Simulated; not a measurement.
# HfTiB4(001) (P6/mmm bulk, slab 12 Å thick): simulated STM, part 2 of 2

Aim: relax HfTiB4(001) (P6/mmm bulk, slab 12 Å thick), then simulate its STM images at several biases.

DFT PBE, scalar-relativistic, plane waves, PAW. Earlier steps stand in the parts before.

### 3 Densities by energy window

The windows are in eV from the zero of bias; a denser mesh resolves them.

File input.yaml:

```yaml
crystal:
  lattice:
    - [3.08361449, 0.0, 0.0]
    - [-1.54180725, 2.67048849, 0.0]
    - [0.0, 0.0, 31.8169943443]
  atoms:
    - { symbol: Ti, position: [0.0, 0.0, 0.3142974441] }
    - { symbol: B, position: [0.3333333335, 0.6666666659, 0.3644043889] }
    - { symbol: B, position: [0.6666666676, 0.3333333335, 0.3644043889] }
    - { symbol: Hf, position: [0.0, 0.0, 0.4196754559] }
    - { symbol: B, position: [0.3333333335, 0.6666666659, 0.4749465229] }
    - { symbol: B, position: [0.6666666676, 0.3333333335, 0.4749465229] }
    - { symbol: Ti, position: [0.0, 0.0, 0.5251814486] }
    - { symbol: B, position: [0.3333333335, 0.6666666659, 0.5753871566] }
    - { symbol: B, position: [0.6666666676, 0.3333333335, 0.5753871566] }
    - { symbol: Hf, position: [0.0, 0.0, 0.6318182844] }
    - { symbol: B, position: [0.3333333335, 0.6666666659, 0.6837773364] }
    - { symbol: B, position: [0.6666666676, 0.3333333335, 0.6837773364] }
basis:
  ecutwfc: 420.0
  fft_grid_basis: typed
kpoints:
  mp_grid: { grid: [21, 21, 1] }
hamiltonian:
  xc: pbe
  pseudopotentials: { kind: paw }
scf:
  occupations: { method: gaussian, width: 0.1 }
output:
  forces: true
  eigenvalues: true
  band_densities:
    - { e_range: [-2.0, -1.0] }
    - { e_range: [-1.0, -0.5] }
    - { e_range: [-0.5, -0.25] }
    - { e_range: [-0.25, 0.0] }
    - { e_range: [0.0, 0.25] }
    - { e_range: [0.25, 0.5] }
    - { e_range: [0.5, 1.0] }
    - { e_range: [1.0, 1.5] }
  band_residual_tolerance: 1.0e-05
  write_potential: true
  elf: true
  write_density: true
  volumetric_format: npy
efield:
  axis: 3
  dipole_correction: true
  ramp_width: 0.04
checkpoint:
  read: start.run
  write: ck
  compress: false
  write_wavefunctions: false
  write_every: 100000
```

Started as:

```console
dft run input.yaml --threads 1 --pin off --max-ram 2211MiB --backend cpu --events-out ev --progress --plain --runs-dir out
```

Log:

```text
Warning: RAYON_NUM_THREADS=1 ignored (pool sized by the plan → 1); use --threads N
Engine: dft, aarch64-unknown-linux-gnu
Pseudopotentials: kind: paw
Pseudopotential: Ti, paw, valence charge 12, recommended cutoff 420 eV (normal), Ti.paw
Pseudopotential: B, paw, valence charge 3, recommended cutoff 420 eV (normal), B.paw
Pseudopotential: Hf, paw, valence charge 26, recommended cutoff 420 eV (normal), Hf.paw
Functional definition: PBE
  parameter kappa = 0.804
  parameter beta = 0.06672455060314922
  exchange = pbe_x(kappa = kappa, mu = beta*pi^2/3)
  correlation = pbe_c(beta = beta)
Crystal: 12 atoms, lattice volume = 262.005 Å³
Basis set: ecut = 420 eV, 5087 PW (Γ), exchange–correlation on 48×48×432 points (8 copies of the dense FFT grid, shifted against one another)
Bands: 62, of which v1, the nominal top of the filled ones, is band 50 counted from 1 (49 counted from 0)
Symmetry: 12 space group operations
Space group: P6mm (ITA 183), of the structure as read, at distance tolerance 6.4e-5 Å
k-points: 48 of 441
Non-local potential: Ti, projectors of the file, l = 0: 3, l = 1: 2, l = 2: 3, l = 3: 1
Non-local potential: B, projectors of the file, l = 0: 2, l = 1: 2, l = 2: 1
Non-local potential: Hf, projectors of the file, l = 0: 3, l = 1: 2, l = 2: 2, l = 3: 3
PAW form: soft (Blöchl's): semilocal exchange-correlation on the pseudo side does not see the compensation charge
PAW one-centre angular grid: Ti, 590 points (default); XC on 64 Gauss nodes
PAW one-centre angular grid: B, 110 points (default); XC on 64 Gauss nodes
PAW one-centre angular grid: Hf, 590 points (default); XC on 64 Gauss nodes
Initial density: read from a saved state, or passed on in memory by an earlier SCF of this step, an earlier step, the calling program or the single point that the run made first
Stability of the state it starts from, as read at its close in the unpolarized treatment: not read negative (Ritz values of 1 − χ₀K, real part plus size of imaginary part, from 1.1 to 1.5, by its mixing steps under the symmetry group of the SCF that read it)
Initial wavefunctions: pseudopotential atomic-orbital guess
Functional: x = pbe(κ = 0.804, μ = 0.2195149727645171), c = pbe(β = 0.06672455060314922)
iter 1 solved again at ethr=3.16e-6 eV; its pass at ethr=3.10e-3 eV (dr2=3.16e-3 eV) is discarded
SCF iter   1: F=—  HF=-37697.364591 eV  |F-HF|=—  |Δ(HF+E_count)|=         —  Δρ=1.95e-4  dr2=4.83e-4  ethr=3.16e-6  p=-0.068 e·Å  D=-4.67e-2 V/Å  ΔV_dip=1.49 eV  dr2_dipole=3.69e-5  V_vac-E_F(+/−)=6.11/4.63 eV  ⟨swp⟩=3.8  Hψ=22114  notcnv=0
efield: sawtooth ramp at fractional position 0.9800 (handed on by an earlier solve), width 0.0400; the density the first Hamiltonian is built on has a dipole p = -0.068 e·Å; the dipole correction subtracts the counter field D = -4.67e-2 V/Å, which shifts the + side's vacuum level by +1.49 eV against the − side's; the planar-averaged density in the ramp window peaks in size at 5.0e-7 e/Å³
preconditioner: auto → LDOS  [metal: Δε(μ)=0.012 eV  Ē_g=9.914 eV  σ=0.100 eV  W_gap=0.07  n_scr=22 (ndim 8)  ℏωp=18.9 eV  f_vac=0.520  D(μ)=5.98/eV (n_scr^D=20)  β→1.0]
SCF iter   2: F=—  HF=-37697.364557 eV  |F-HF|=—  |Δ(HF+E_count)|=   3.37e-5  Δρ=1.26e-4  dr2=5.87e-4  ethr=4.83e-7  p=-0.068 e·Å  D=-4.67e-2 V/Å  ΔV_dip=1.48 eV  dr2_dipole=3.02e-4  V_vac-E_F(+/−)=6.11/4.63 eV  ⟨swp⟩=2.1  Hψ=3654  notcnv=0
SCF iter   3: F=—  HF=-37697.364559 eV  |F-HF|=—  |Δ(HF+E_count)|=   1.86e-6  Δρ=3.79e-5  dr2=6.34e-5  ethr=4.83e-7  p=-0.068 e·Å  D=-4.67e-2 V/Å  ΔV_dip=1.49 eV  dr2_dipole=3.90e-5  V_vac-E_F(+/−)=6.11/4.62 eV  ⟨swp⟩=1.1  Hψ=2983  notcnv=0
SCF iter   4: F=—  HF=-37697.364707 eV  |F-HF|=—  |Δ(HF+E_count)|=   1.48e-4  Δρ=1.16e-5  dr2=1.06e-6  ethr=6.34e-8  p=-0.068 e·Å  D=-4.68e-2 V/Å  ΔV_dip=1.49 eV  dr2_dipole=1.17e-7  V_vac-E_F(+/−)=6.11/4.62 eV  ⟨swp⟩=1.5  Hψ=3192  notcnv=0
SCF iter   5: F=—  HF=-37697.364708 eV  |F-HF|=—  |Δ(HF+E_count)|=   4.01e-7  Δρ=4.99e-6  dr2=1.99e-7  ethr=1.06e-9  p=-0.068 e·Å  D=-4.68e-2 V/Å  ΔV_dip=1.49 eV  dr2_dipole=1.52e-8  V_vac-E_F(+/−)=6.11/4.62 eV  ⟨swp⟩=3.0  Hψ=5789  notcnv=0
SCF iter   6: F=-37697.364708 eV  HF=-37697.364708 eV  |F-HF|=9.39e-9  |Δ(HF+E_count)|=   6.70e-8  Δρ=2.23e-6  dr2=4.31e-8  ethr=1.00e-10  p=-0.068 e·Å  D=-4.68e-2 V/Å  ΔV_dip=1.49 eV  dr2_dipole=4.63e-10  V_vac-E_F(+/−)=6.11/4.62 eV  ⟨swp⟩=27.6  Hψ=30539  notcnv=0
SCF 1 converged in 6 iterations: F = -37697.364708 eV  dr2 = 4.31e-8
NSCF: frozen V_eff on 2 k-points
efield: sawtooth ramp at fractional position 0.9800 (kept from the solve that this one continues, or follows in the run), width 0.0400; the density the first Hamiltonian is built on has a dipole p = -0.068 e·Å; the dipole correction subtracts the counter field D = -4.68e-2 V/Å, which shifts the + side's vacuum level by +1.49 eV against the − side's; the planar-averaged density in the ramp window peaks in size at 5.0e-7 e/Å³
WARN: The output density's exchange-correlation potential varies sharply where the density is thin. Do not read a vacuum level from v_tot or v_xc, or from such a field of the output density. On a cell that repeats whose density bears no net charge and no dipole along the vacuum's axis use v_es (v_loc + v_h of the components); under efield.dipole_correction with no amplitude use v_es + v_field, which holds any external_charges[].barrier, or the levels of the report's work_function block, which leave it out; under a non-zero efield.amplitude the vacuum is tilted and has no level; on a cell that repeats and bears such a dipole with no correction it is tilted too, and efield.dipole_correction with no amplitude gives each side of its ramp a level where efield: is served; in a cell that repeats whose density bears a net charge (total_charge, or a fill off its count) it is curved and has none; of a slab under crystal.periodic whose density bears no net charge use v_es, which has a level on each side, short of where the two are joined; of another it falls or rises all the way out and has none; of a slab beside external_charges read slab_vacuum_level instead, which it has where they leave it neutral. The grid or the basis barely resolves most such structure, and the values can differ between equally converged runs; as a rule a tighter scf.convergence.dr2_threshold does not remove it. Where the density itself ripples (under the LDA too) a higher basis.ecutwfc lessens it. The files hold the spikes' plane waves up to the density's cutoff. Files: v_tot_of_output_density and the like, and their columns of v_z.tsv (output.write_potential); v_xc_of_output_density and the like, and their columns of v_comp_z.tsv (output.write_potential_components). Measured: with its Gaussian average of σ = 0.25 Å subtracted twice, the exchange-correlation potential is over 0.1 eV at 37 of the grid points where the equally averaged density (valence and model cores) is under 1e-3 e/Å³, and 0.180 eV at the most among them, at an averaged density of 1.0e-8 e/Å³. The input density's (outcome.potential() and, of a run that writes arrays, v_tot and v_xc) is over 0.1 eV, so measured, at 28 points of its own thin density, 0.121 eV at the most. See output.write_potential in the manual, Limitations
SCF converged after 6 iterations
Free energy (F): -37697.364708 eV
Harris-Foulkes:  -37697.364708 eV  (|F-HF|=9.39e-9)
Internal energy: -37697.334772 eV  (E = F + TS)
E sigma→0 (E₀):  -37697.349740 eV
Entropy (-TS):   -0.029936 eV (-2.495 meV/atom)
Fermi energy:    4.432825 eV
Dipole field:    D = -0.046802 V/Å  (p = -0.067766 e·Å, saw-weighted, corrected)
Work function:   Φ+ = 6.1103 eV   Φ− = 4.6212 eV
Levels:          The Fermi level and band energies are counted from a zero that moves with the ramp; work functions are not
--- Per-component energies (eV) ---
  E_band       = -1294.816922
  E_kinetic    = 1795.872389
  E_local      = -216092.643163  (includes V_loc(G=0)·N_el)
  E_nonlocal   = -2382.515622
  E_hartree    = 106999.256546
  E_xc         = -1059.729509
  E_vxc        = -1091.963156  (∫ρ·V_xc dr)
  E_paw        = -16581.314611  (= ΣΔE_a)
  E_vpaw       = 2477.951293  (= ΣTr[D̂ρ^β])
  E_aug_tail   = 0.000194  (compensation charges beyond the density's cutoff)
  E_efield     = 0.001586  (sawtooth field / dipole correction)
  E_vefield    = 0.008646  (∫n·V_field dr)
  E_ewald      = 89623.737418
  E_smearing   = -0.029936  (= −TS)
  E_closure    = -0.000000  (closes the sum)
  Σ components = -37697.364708   (vs F -37697.364708, Δ=0.00e0)
--- Forces (eV/Å), atoms counted from 1 ---
  atom   1  Ti     0.00000000     0.00000000     0.79002908
  atom   2  B     -0.00000000    -0.00000000    -0.44359145
  atom   3  B      0.00000000     0.00000000    -0.44359145
  atom   4  Hf     0.00000000     0.00000000    -0.01184536
  atom   5  B      0.00000000    -0.00000000     0.05721943
  atom   6  B     -0.00000000     0.00000000     0.05721943
  atom   7  Ti    -0.00000000     0.00000000    -0.00142235
  atom   8  B     -0.00000000    -0.00000000     0.00273717
  atom   9  B      0.00000000     0.00000000     0.00273717
  atom  10  Hf     0.00000000     0.00000000    -0.01066518
  atom  11  B      0.00000000    -0.00000000     0.00051508
  atom  12  B      0.00000000     0.00000000     0.00051508
  max |Σ_I F_I| component: 1.43e-4 eV/Å
--- Band table (eV; the first three rows and the last of 48) ---
  k-point 0: bands = ["-56.9824", "-56.6367", "-52.6726", "-52.4186", "-29.1471", "-28.8514", "-28.6791", "-28.6791", "-28.5006", "-28.5006", "-26.0138", "-25.6664", "-25.3161", "-25.3161", "-24.9756", "-24.9756", "-8.7576", "-8.1452", "-7.3249", "-6.9384", "-6.9365", "-6.9222", "-6.9222", "-6.8984", "-6.8984", "-6.8115", "-6.6291", "-6.5813", "-6.5619", "-6.5619", "-6.5435", "-6.5435", "-6.4514", "-5.9905", "-2.8097", "-1.5305", "-0.0499", "1.4390", "2.0828", "2.0828", "2.5931", "2.5931", "2.9772", "3.2425", "3.2425", "4.1287", "4.3382", "4.3382", "4.5081", "4.7731", "4.7731", "5.3207", "5.3207", "5.5634", "5.5774", "5.5774", "6.2191", "6.5356", "6.5356", "6.8764", "6.8764", "7.5131"]
  k-point 1: bands = ["-56.9811", "-56.6353", "-52.6717", "-52.4177", "-29.1460", "-28.8499", "-28.6860", "-28.6807", "-28.5083", "-28.5023", "-26.0098", "-25.6624", "-25.3371", "-25.3207", "-24.9969", "-24.9802", "-8.7118", "-8.1028", "-7.2978", "-6.9368", "-6.9344", "-6.9226", "-6.9213", "-6.8996", "-6.8988", "-6.8135", "-6.6269", "-6.5796", "-6.5624", "-6.5610", "-6.5447", "-6.5439", "-6.4535", "-5.9628", "-2.7507", "-1.4831", "-0.0178", "1.4690", "1.9391", "2.0683", "2.4147", "2.5364", "2.9518", "2.9782", "3.0799", "4.0174", "4.1004", "4.1468", "4.4501", "4.9052", "5.0033", "5.3031", "5.3248", "5.5247", "5.6691", "5.7224", "6.2609", "6.2999", "6.3339", "7.2352", "7.2540", "7.5375"]
  k-point 2: bands = ["-56.9771", "-56.6313", "-52.6691", "-52.4148", "-29.1426", "-28.8454", "-28.7060", "-28.6853", "-28.5306", "-28.5074", "-25.9982", "-25.6507", "-25.3978", "-25.3340", "-25.0583", "-24.9937", "-8.5762", "-7.9778", "-7.2186", "-6.9319", "-6.9271", "-6.9239", "-6.9185", "-6.9027", "-6.8998", "-6.8193", "-6.6210", "-6.5747", "-6.5636", "-6.5581", "-6.5479", "-6.5449", "-6.4594", "-5.8796", "-2.5766", "-1.3455", "0.0739", "1.5372", "1.5490", "1.9382", "2.0210", "2.3386", "2.3665", "2.6833", "2.9116", "3.4531", "3.9074", "4.0129", "4.3240", "4.7990", "5.2647", "5.2896", "5.3823", "5.4081", "5.8260", "6.0829", "6.1813", "6.2570", "6.3951", "7.5314", "7.6532", "7.7067"]
  k-point 47: bands = ["-56.9130", "-56.5667", "-52.6271", "-52.3694", "-29.0882", "-28.8914", "-28.8914", "-28.7735", "-28.7346", "-28.7346", "-25.9316", "-25.9316", "-25.8077", "-25.5980", "-25.5980", "-25.4584", "-6.9486", "-6.9486", "-6.9209", "-6.9209", "-6.9094", "-6.9032", "-6.8412", "-6.5914", "-6.5914", "-6.5587", "-6.5587", "-6.5523", "-6.5495", "-6.4819", "-4.1429", "-4.1429", "-3.7925", "-3.7925", "-3.6496", "-3.6496", "-2.6453", "-2.1638", "-2.1638", "-2.0125", "-1.3008", "0.1941", "1.5741", "1.5741", "1.9103", "1.9103", "2.3288", "2.3288", "4.4912", "4.4912", "4.8185", "4.8185", "6.1764", "6.6521", "6.6690", "6.6690", "7.6653", "7.6653", "8.8325", "8.8325", "9.0660", "9.5630"]
--- Band densities, each state counted as filled ---
  window                                       electrons  max residual (eV)  cut levels
  e_range: [-2, -1]                             4.294785             3.5e-9           0
  e_range: [-1, -0.5]                           1.224490             3.4e-9           0
  e_range: [-0.5, -0.25]                        1.473923             3.4e-9           0
  e_range: [-0.25, 0]                           1.451247             4.8e-9           0
  e_range: [0, 0.25]                            1.301587             2.8e-6           0
  e_range: [0.25, 0.5]                          0.544218             3.5e-6           0
  e_range: [0.5, 1]                             1.804989             3.3e-6           0
  e_range: [1, 1.5]                             2.244898             3.5e-6           0
```

Wall time 2.5 min (1 thread of Arm Neoverse V1, shared host); peak memory 0.82 GiB.

From the log: work function 6.11 eV (top face), 4.62 eV (bottom face); dipole along +c -0.068 e·Å per cell.

band_densities.tsv:

```
# window	n_electrons	max_residual_ev	n_cut_levels
# fermi_ev = 4.432825
# range_zeros_ev = 4.432825
# range_zeros_ev: from where a range's energies are measured, in spin up and in spin down where the run solves two channels
e_range_-2_-1	4.294785	3.543e-9	0
e_range_-1_-0.5	1.224490	3.383e-9	0
e_range_-0.5_-0.25	1.473923	3.448e-9	0
e_range_-0.25_0	1.451247	4.821e-9	0
e_range_0_0.25	1.301587	2.843e-6	0
e_range_0.25_0.5	0.544218	3.519e-6	0
e_range_0.5_1	1.804989	3.266e-6	0
e_range_1_1.5	2.244898	3.485e-6	0
```

### 4 Simulated images

Images follow the Tersoff–Hamann model: the current is the local density of the sample's states between the Fermi level and the bias, at the tip's centre.

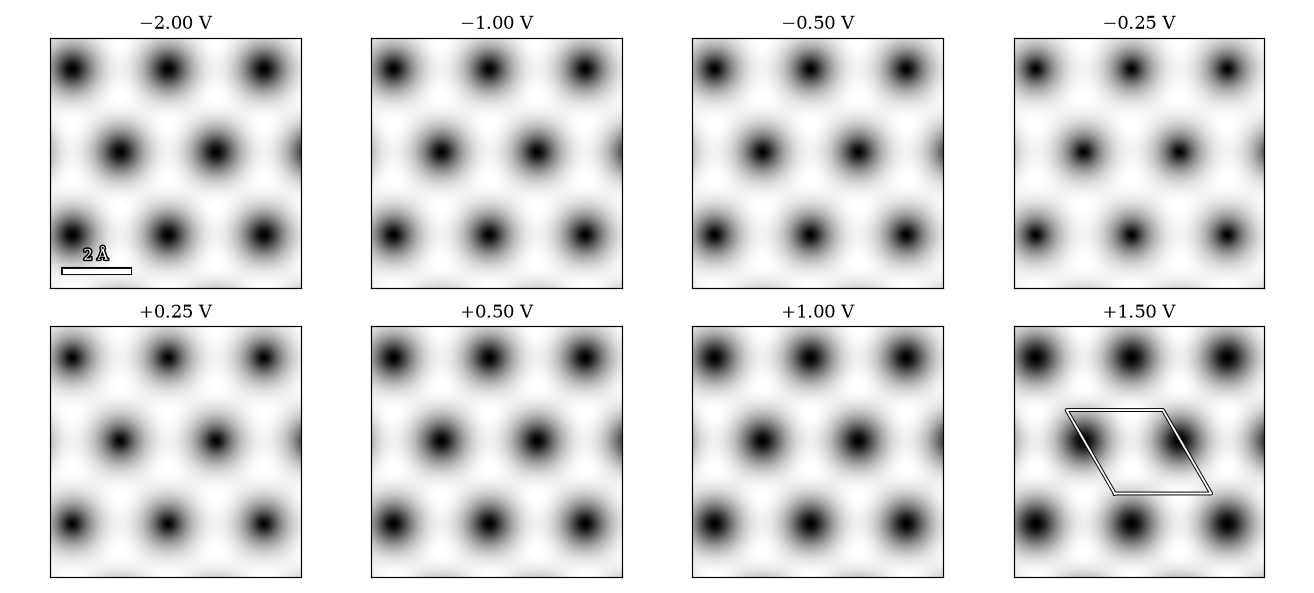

Constant-current images of HfTiB4(001) (P6/mmm bulk, slab 12 Å thick) at 8 sample biases, each on its own colour scale; the last shows the surface cell.

**How do the images change with bias?**

| bias | set point (e/Å³) | corrugation | brightest over |
| --- | --- | --- | --- |
| −2.00 V | 8.3 × 10⁻⁴ | 55 pm | top B atoms |
| −1.00 V | 6.4 × 10⁻⁴ | 65 pm | top B atoms |
| −0.50 V | 5.8 × 10⁻⁴ | 68 pm | top B atoms |
| −0.25 V | 3.6 × 10⁻⁴ | 79 pm | top B atoms |
| +0.25 V | 1.4 × 10⁻⁴ | 71 pm | top B atoms |
| +0.50 V | 2.2 × 10⁻⁴ | 54 pm | top B atoms |
| +1.00 V | 3.5 × 10⁻⁴ | 48 pm | top B atoms |
| +1.50 V | 5.0 × 10⁻⁴ | 40 pm | top B atoms |

The slab has states at the Fermi level, though not all of them need reach the top face. Its work function (top face) is 6.11 eV.

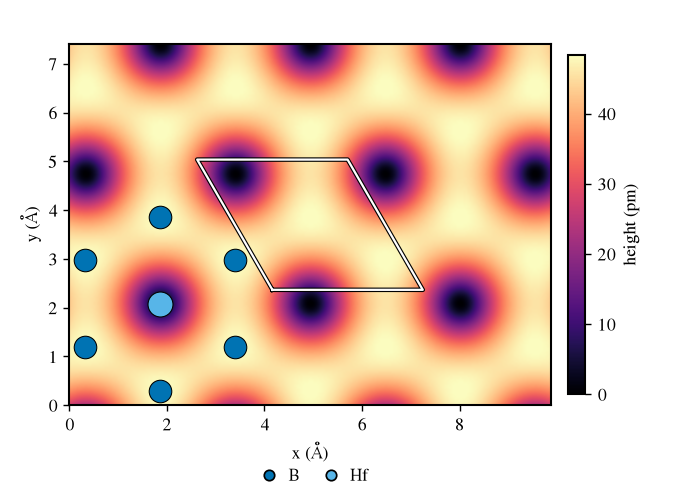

Constant-current image at a set point of 8.1 × 10⁻⁵ e/Å³, bias −0.25 V (filled states); exposed atoms are drawn over one corner and one cell is outlined.

The brightest spots lie over the top B atoms; the darkest points are over the Hf atoms about 1.7 Å below the slab's top atoms. The corrugation is 48 pm at a mean tip height of 3.0 Å.

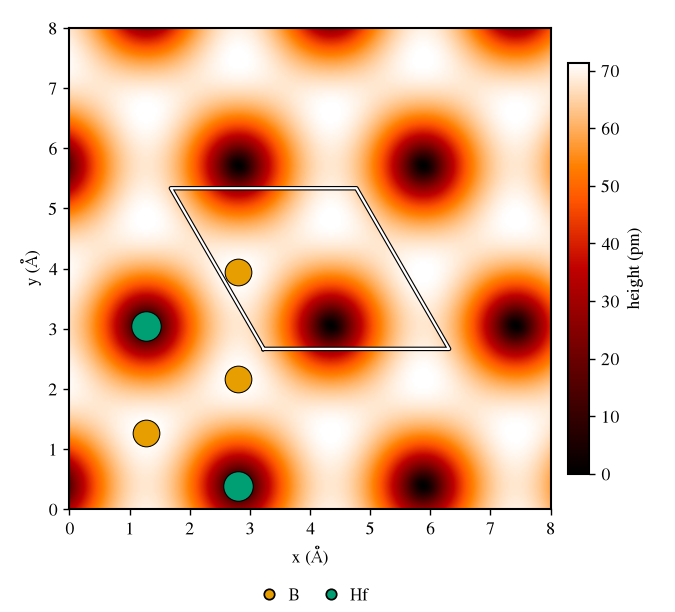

Constant-current image at a set point of 1.4 × 10⁻⁴ e/Å³, bias +0.25 V (empty states); exposed atoms are drawn over one corner and one cell is outlined.

The brightest spots lie over the top B atoms; the darkest points are over the Hf atoms about 1.7 Å below the slab's top atoms. The corrugation is 71 pm at a mean tip height of 2.5 Å.

### 5 Decay, spin and depth

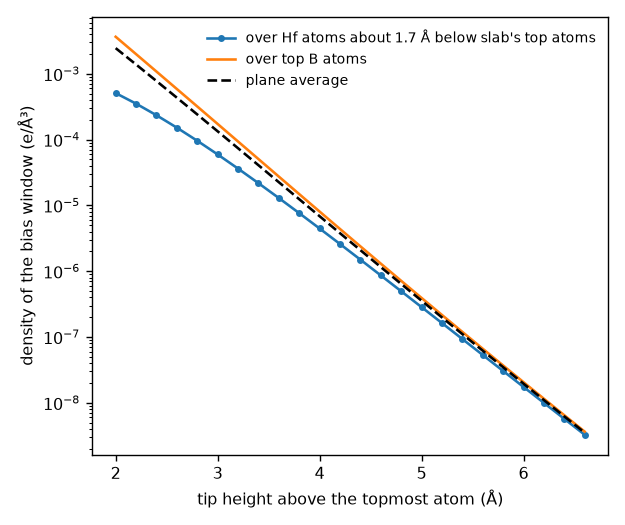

Approach curves over HfTiB4(001) (P6/mmm bulk, slab 12 Å thick) at a sample bias of −0.50 V.

**How fast does the current decay, and what apparent barrier height does that imply?**

Near 4 Å the plane average falls as exp(−2.97 z/Å), a factor of 20 per ångström, which gives an apparent barrier of 8.4 eV (0.952 eV Å² times the slope squared). The vacuum level lies 6.11 eV above zero bias.

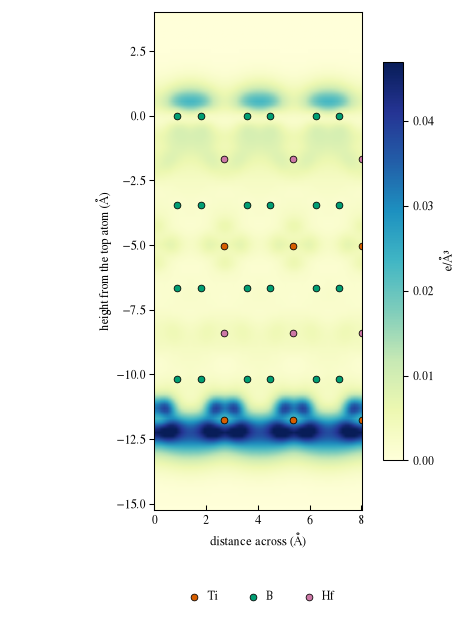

Density of all states between 0.00 and +0.25 eV from the Fermi level in HfTiB4(001) (P6/mmm bulk, slab 12 Å thick): side view, averaged along the second cell vector.

The density is that of the smooth PAW orbitals, smoothed near the nuclei.

**Where in the slab do these states sit?**

The window holds 1.3 states per cell. Shares by plane, top to bottom: B2 12 %, Hf 8 %, B2 3 %, Ti 6 %, B2 2 %, Hf 4 %, B2 3 %, Ti 61 %. These are states of the bottom face.

### 6 Outcome

This closing draws on all 2 parts.

| quantity | value |
| --- | --- |
| work function, top face | 6.11 eV |
| gap of the slab on its mesh | none (metal) |
| corrugation at −0.25 V, tip 3.0 Å up | 48 pm |
| corrugation at +0.25 V, tip 2.5 Å up | 71 pm |

What this shows: At −0.25 V the brightest spots lie over the top B atoms; the darkest points are over the Hf atoms about 1.7 Å below the slab's top atoms. At +0.25 V the brightest spots lie over the top B atoms; the darkest points are over the Hf atoms about 1.7 Å below the slab's top atoms. A real tip's own states and forces would change the contrast.
